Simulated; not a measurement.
Structure data:

```
CELL_PARAMETERS angstrom
7.72008 0.00000 0.00000
0.00000 4.25465 0.00000
-1.60366 0.00000 14.97107
ATOMIC_POSITIONS crystal
Cl 0.78466 0.07184 0.58004
Cl 0.38405 0.00573 0.13200
Cl 0.38405 0.49427 0.63200
Cl 0.61595 0.50573 0.36800
Cl 0.21534 0.92816 0.41996
Cl 0.21534 0.57184 0.91996
Cl 0.61595 0.99427 0.86800
Cl 0.78466 0.42816 0.08004
F 0.59442 0.30249 0.94974
F 0.64706 0.71307 0.79141
F 0.12236 0.27445 0.97509
F 0.64706 0.78693 0.29141
F 0.18219 0.59499 0.63018
F 0.08971 0.01062 0.33018
F 0.91029 0.98938 0.66982
F 0.87764 0.77445 0.52491
F 0.59442 0.19751 0.44974
F 0.87764 0.72555 0.02491
F 0.81781 0.40501 0.36982
F 0.69139 0.37799 0.64293
F 0.18219 0.90501 0.13018
F 0.35294 0.28693 0.20859
F 0.30861 0.87799 0.85707
F 0.08971 0.48938 0.83018
F 0.30861 0.62201 0.35707
F 0.12236 0.22555 0.47509
F 0.69139 0.12201 0.14293
F 0.40558 0.80249 0.55026
F 0.40558 0.69751 0.05026
F 0.91029 0.51062 0.16982
F 0.35294 0.21307 0.70859
F 0.81781 0.09499 0.86982
```

**Give a crystallographic description of this input.**

The structure is one of ClF$_{3}$. Space group: P2_1/c (No. 14). Lattice: primitive monoclinic. One cell contains 8 Cl, 24 F, 32 atoms in all. Counting atoms within bonding range gives coordination numbers of Cl 3 and F 1.

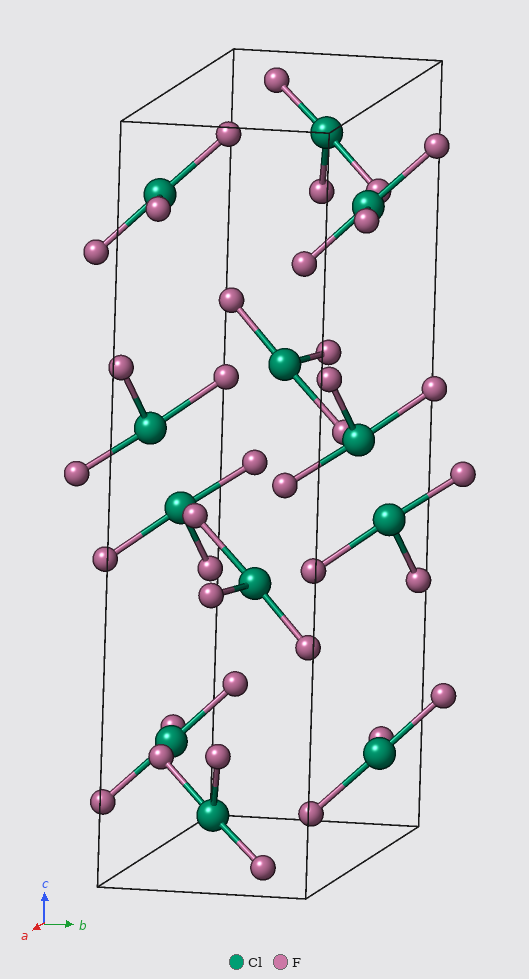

Figure: ball-and-stick view slightly off an axis. Atoms at the boundary of the conventional unit cell (the box) are drawn once for each face, edge or corner they touch. Finite groups of bonded atoms are drawn whole. Colours: chlorine teal, fluorine pink.

It goes back to a structure listed in the Materials Project. Earlier steps of the study may have refined or changed the cell and positions. It went into a calculation with the program.

Cost: the PBE single point behind this (32 atoms in its input) took 24 s (wall time) on 4 threads of Intel Xeon Platinum 8488C (Sapphire Rapids), with a peak memory of 2.1 GiB. The command was `dft run input.yaml --threads 4 --pin off --max-ram 10240MiB --backend cpu --events-out ev --progress --plain --runs-dir out`. The host was shared, so the time is rough. The program was a development build.
